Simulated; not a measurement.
**AlGaH (quartet): correlated methods under varied settings at scale of all distances = 1.778**

What do other methods and options give for AlGaH (quartet) at this geometry, and how long do they take?

Computed with an electronic-structure code, Gaussian basis. Level: the settings change from run to run.

12 further runs of the same task are left out: 8 that didn't finish, 4 set aside as unsound or not needed.

### Step 1. What is computed

The geometry derives from a PBE0/def2-TZVP stationary point (not a proven minimum). All distances are scaled together. No spin-orbit coupling is included. The filled d shell of Ga may be among the frozen orbitals whatever the setting's name suggests; the logs give the count.

3 atoms, charge 0, spin multiplicity 4.

Atoms are counted from 1 here; the program's logs count them from 0.

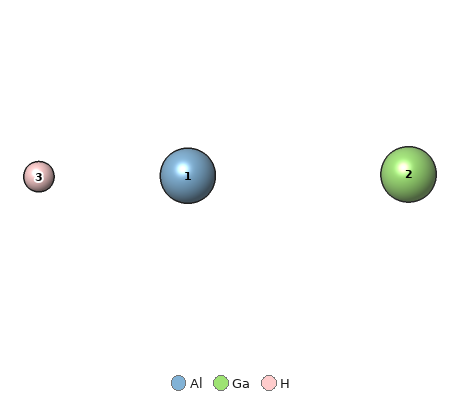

The structure; aluminium light blue, gallium green, hydrogen pink; atoms are numbered from 1 in the order of the file.

### Step 2. BCCD on ROHF/def2-SVP

Input file in.yaml:

```yaml
crystal:
  periodic: [false, false, false]
  atoms:
    - {symbol: Al, position_ang: [0.000000, 0.000000, 0.451434]}
    - {symbol: Ga, position_ang: [0.000000, 0.000000, -3.715487]}
    - {symbol: H, position_ang: [0.000000, 0.000000, 3.264052]}
basis:
  gaussian: {orbitals: def2-SVP}
magnetization: {spin_polarized: false, initial_magnetization: 3}
correlation: {method: bccd, electrons: outside_noble_gas}
accuracy: high
scf: {lower_state_search: light}
```

On the command line:

```console
> dft run in.yaml --threads 1 --pin off --events-out ev --progress --plain --max-ram 2393MiB
```

Log, cut to the lines that bear on the results:

```text
Functional definition: HF
  name "HF"
  cite "Fock, Z. Phys. 61, 126 (1930) doi:10.1007/BF01340294"
  parent pbe
[...]
853 factors; integrals over basis functions are off by at most 5.7e-9 eV
[...]
mean field -58919.74374823 eV, -2165.2606455106 hartree, gradient 5.7e-8 eV, S^2 3.750000; 27 other end points of the search recorded, 0 dependent functions left out
[...]
determinant -58919.74374823 eV, -2165.2606455106 hartree, with singles and doubles -58922.33877072 eV, -2165.3560108283 hartree
determinant -58919.64584055 eV, -2165.2570474700 hartree, with singles and doubles -58922.23358072 eV, -2165.3521451669 hartree
determinant -58919.56666447 eV, -2165.2541378027 hartree, with singles and doubles -58922.15483208 eV, -2165.3492512081 hartree
determinant -58919.34370667 eV, -2165.2459442545 hartree, with singles and doubles -58921.99106705 eV, -2165.3432329540 hartree
determinant -58919.05475263 eV, -2165.2353253894 hartree, with singles and doubles -58922.05544549 eV, -2165.3455988180 hartree
determinant -58918.64629375 eV, -2165.2203148026 hartree, with singles and doubles -58921.28502289 eV, -2165.3172863099 hartree
determinant -58918.57437058 eV, -2165.2176716747 hartree, with singles and doubles -58921.88058069 eV, -2165.3391726552 hartree
determinant -58917.94448534 eV, -2165.1945238192 hartree, with singles and doubles -58921.60855829 eV, -2165.3291760165 hartree
[...]
determinant -58917.04472652 eV, -2165.1614582922 hartree, with singles and doubles -58919.65790213 eV, -2165.2574907247 hartree
determinant -58916.85930570 eV, -2165.1546442028 hartree, with singles and doubles -58919.54585513 eV, -2165.2533730734 hartree
determinant -58916.79406834 eV, -2165.1522467741 hartree, with singles and doubles -58920.96518595 eV, -2165.3055325190 hartree
determinant -58919.74374823 eV, -2165.2606455106 hartree, with singles and doubles -58922.33942464 eV, -2165.3560348593 hartree
determinant -58919.64584055 eV, -2165.2570474700 hartree, with singles and doubles -58922.23586661 eV, -2165.3522291718 hartree
determinant -58919.56666447 eV, -2165.2541378027 hartree, with singles and doubles -58922.15721139 eV, -2165.3493386461 hartree
determinant -58919.34370667 eV, -2165.2459442545 hartree, with singles and doubles -58922.00813170 eV, -2165.3438600684 hartree
determinant -58919.05475263 eV, -2165.2353253894 hartree, with singles and doubles -58922.21224594 eV, -2165.3513611285 hartree
determinant -58918.57437058 eV, -2165.2176716747 hartree, with singles and doubles -58921.90573722 eV, -2165.3400971405 hartree
19 core orbitals not correlated: weight in the atoms' cores, before any rotation towards them, 1.000 or more for the frozen orbitals, at most 0.000 for the correlated occupied ones
reference -58919.74374823 eV, -2165.2606455106 hartree; 5, 2 occupied and 31, 34 virtual orbitals, 853 factors
second order -1.71963981 eV of doubles, -0.08709867 eV of singles
cycle   1  -2.59920384 eV  change   -3.5e-3 eV  update   4.9e-3
[...]
cycle  30  -2.59463940 eV  change  -1.3e-10 eV  update  3.4e-10
Total energy: -58922.33838763 eV, -2165.3559967499 hartree
```

Wall time 21 s (1 thread of Arm Neoverse V2, shared host).

From the report: correlation -2.5946 eV; largest double amplitude 0.09.

### Step 3. NEVPT4(SD)(7,6)/6-31G

Input file in.yaml:

```yaml
crystal:
  periodic: [false, false, false]
  atoms:
    - {symbol: Al, position_ang: [0.000000, 0.000000, 0.451434]}
    - {symbol: Ga, position_ang: [0.000000, 0.000000, -3.715487]}
    - {symbol: H, position_ang: [0.000000, 0.000000, 3.264052]}
basis:
  gaussian: {orbitals: 6-31G}
magnetization: {spin_polarized: false, initial_magnetization: 3}
correlation: {method: fic_nevpt4_sd, electrons: outside_noble_gas, active_space: {window: {electrons: 7, orbitals: 6}, states: [{multiplicity: 4, weights: [1, 0.5, 1]}, {multiplicity: 6, weights: [1]}]}}
accuracy: high
```

The command is unchanged.

Log, cut to the lines that bear on the results:

```text
Functional definition: HF
  name "HF"
  cite "Fock, Z. Phys. 61, 126 (1930) doi:10.1007/BF01340294"
  parent pbe
[...]
707 factors; integrals over basis functions are off by at most 6.7e-9 eV
[...]
mean field -58919.47022163 eV, -2165.2505935936 hartree, gradient 3.8e-8 eV, S^2 3.750000; 18 other end points of the search recorded, 0 dependent functions left out
reference -58919.47022163 eV, -2165.2505935936 hartree; 24, 21 occupied and 20, 23 virtual orbitals, 707 factors
state -58919.71971369 eV, -2165.2597622575 hartree
state -58919.69365073 eV, -2165.2588044616 hartree
state -58917.60239057 eV, -2165.1819520681 hartree
state -58919.71971369 eV, -2165.2597622575 hartree; corrected -58920.98440094 eV, -2165.3062386570 hartree
state -58919.69365073 eV, -2165.2588044616 hartree; corrected -58920.98203055 eV, -2165.3061515468 hartree
[...]
state -58919.51233484 eV, -2165.2521412254 hartree
state -58917.62304504 eV, -2165.1827111061 hartree
state -58919.57758540 eV, -2165.2545391394 hartree; corrected -58920.99499678 eV, -2165.3066280467 hartree
state -58919.51233484 eV, -2165.2521412254 hartree; corrected -58920.88321992 eV, -2165.3025203231 hartree
state -58917.62304504 eV, -2165.1827111061 hartree; corrected -58922.28494402 eV, -2165.3540327334 hartree
state -58916.02551376 eV, -2165.1240029143 hartree
state -58916.02551376 eV, -2165.1240029143 hartree; corrected -58917.31407755 eV, -2165.1713567602 hartree
state -58919.71971369 eV, -2165.2597622575 hartree; corrected -58920.98440094 eV, -2165.3062386570 hartree
state -58919.69365073 eV, -2165.2588044616 hartree; corrected -58920.98203055 eV, -2165.3061515468 hartree
state -58917.60239057 eV, -2165.1819520681 hartree; corrected -58919.00718099 eV, -2165.2335771639 hartree
state -58917.23442336 eV, -2165.1684295228 hartree; corrected -58918.13045911 eV, -2165.2013582291 hartree
[...]
Total energy: -58919.60373038 eV, -2165.2554999496 hartree
```

It took 9 s on 1 thread of Arm Neoverse V2, shared host.

From the report: 23 determinants; active occupations (of the averaged states) 2.00, 1.55, 1.00, 0.86, 0.86, 0.73.

### Step 4. NEVPT4(SD)(5,7)/6-31G

Input file in.yaml:

```yaml
crystal:
  periodic: [false, false, false]
  atoms:
    - {symbol: Al, position_ang: [0.000000, 0.000000, 0.451434]}
    - {symbol: Ga, position_ang: [0.000000, 0.000000, -3.715487]}
    - {symbol: H, position_ang: [0.000000, 0.000000, 3.264052]}
basis:
  gaussian: {orbitals: 6-31G}
magnetization: {spin_polarized: false, initial_magnetization: 3}
correlation: {method: fic_nevpt4_sd, electrons: outside_noble_gas, active_space: {window: {electrons: 5, orbitals: 7}}}
```

Launched as before.

Log, cut to the lines that bear on the results:

```text
Functional definition: HF
  name "HF"
  cite "Fock, Z. Phys. 61, 126 (1930) doi:10.1007/BF01340294"
  parent pbe
[...]
420 factors; integrals over basis functions are off by at most 4.6e-4 eV
[...]
mean field -58919.47004179 eV, -2165.2505869847 hartree, gradient 3.3e-6 eV, S^2 3.750000; 18 other end points of the search recorded, 0 dependent functions left out
reference -58919.47004179 eV, -2165.2505869847 hartree; 24, 21 occupied and 20, 23 virtual orbitals, 420 factors
state -58920.19249102 eV, -2165.2771365040 hartree
state -58920.19249102 eV, -2165.2771365040 hartree; corrected -58921.13350999 eV, -2165.3117183135 hartree
Total energy: -58921.13350999 eV, -2165.3117183135 hartree
```

Wall time 12 s (1 thread of Arm Neoverse V2, shared host).

From the report: 110 determinants; active occupations 1.91, 1.00, 1.00, 1.00, 0.04, 0.04, 0.01.

### Step 5. CCSDT on ROHF/6-31G

Edit in.yaml of step 4 so:

```diff
@@ -9,2 +9,3 @@
 magnetization: {spin_polarized: false, initial_magnetization: 3}
-correlation: {method: fic_nevpt4_sd, electrons: outside_noble_gas, active_space: {window: {electrons: 5, orbitals: 7}}}
+correlation: {method: ccsdt, electrons: outside_noble_gas}
+output: {forces: true}
```

Launched as before.

Log, cut to the lines that bear on the results:

```text
Functional definition: HF
  name "HF"
  cite "Fock, Z. Phys. 61, 126 (1930) doi:10.1007/BF01340294"
  parent pbe
[...]
711 factors; integrals over basis functions are off by at most 6.8e-8 eV
[...]
mean field -58919.47022160 eV, -2165.2505935925 hartree, gradient 1.8e-6 eV, S^2 3.750000; 26 other end points of the search recorded, 0 dependent functions left out
[...]
determinant -58919.47022160 eV, -2165.2505935925 hartree, with singles and doubles -58921.19206994 eV, -2165.3138703518 hartree
determinant -58919.38824498 eV, -2165.2475810072 hartree, with singles and doubles -58921.06409738 eV, -2165.3091674472 hartree
determinant -58919.30341703 eV, -2165.2444636375 hartree, with singles and doubles -58920.95829424 eV, -2165.3052792534 hartree
determinant -58919.00979573 eV, -2165.2336732538 hartree, with singles and doubles -58920.82522409 eV, -2165.3003890156 hartree
[...]
determinant -58918.39952262 eV, -2165.2112461308 hartree, with singles and doubles -58920.94573942 eV, -2165.3048178722 hartree
19 core orbitals not correlated: weight in the atoms' cores, before any rotation towards them, 1.000 or more for the frozen orbitals, at most 0.000 for the correlated occupied ones
reference -58919.47022160 eV, -2165.2505935925 hartree; 5, 2 occupied and 20, 23 virtual orbitals, 711 factors
second order -1.02068680 eV of doubles, -0.01697761 eV of singles
cycle   1  -1.42098845 eV  change   -3.8e-1 eV  update   7.9e-2
[...]
cycle  31  -1.76288946 eV  change    2.4e-8 eV  update   3.7e-8
[...]
Total energy: -58921.23311106 eV, -2165.3153785853 hartree
Atom 0 at     0.000000     0.000000     0.451434 Å, force     0.000000     0.000000    -0.415005 eV/Å
Atom 1 at     0.000000     0.000000    -3.715487 Å, force    -0.000000     0.000000     0.282963 eV/Å
Atom 2 at     0.000000     0.000000     3.264052 Å, force     0.000000    -0.000000     0.132042 eV/Å
Dipole moment:     0.000000     0.000000    -0.098016 e Å
```

Wall time 26 s (1 thread of Arm Neoverse V2, shared host).

From the report: correlation -1.7629 eV; T1 0.056; largest double amplitude 0.24.

### Step 6. NEVPT2(3,9)/6-31G

Edit in.yaml of step 5 so:

```diff
@@ -9,3 +9,2 @@
 magnetization: {spin_polarized: false, initial_magnetization: 3}
-correlation: {method: ccsdt, electrons: outside_noble_gas}
-output: {forces: true}
+correlation: {method: sc_nevpt2, electrons: outside_noble_gas, active_space: {window: {electrons: 3, orbitals: 9}}}
```

Launched as before.

Log, cut to the lines that bear on the results:

```text
Functional definition: HF
  name "HF"
  cite "Fock, Z. Phys. 61, 126 (1930) doi:10.1007/BF01340294"
  parent pbe
[...]
420 factors; integrals over basis functions are off by at most 4.6e-4 eV
[...]
mean field -58919.47004179 eV, -2165.2505869847 hartree, gradient 3.3e-6 eV, S^2 3.750000; 18 other end points of the search recorded, 0 dependent functions left out
reference -58919.47004179 eV, -2165.2505869847 hartree; 24, 21 occupied and 20, 23 virtual orbitals, 420 factors
state -58919.54165304 eV, -2165.2532186494 hartree
state -58919.54165304 eV, -2165.2532186494 hartree; corrected -58920.48336641 eV, -2165.2878259777 hartree
WARN: 2 active orbitals are nearly empty or full. The corrections depend on them more than the energy does, and are more stable in an active space without them
Total energy: -58920.48336641 eV, -2165.2878259777 hartree
```

Wall time 38 s (1 thread of Arm Neoverse V2, shared host).

From the report: 44 determinants; active occupations 1.00, 0.94, 0.94, 0.06, 0.06, 0.00, 0.00, 0.00, 0.00. The report marks this result as in doubt.

[end of part 1 of 2]
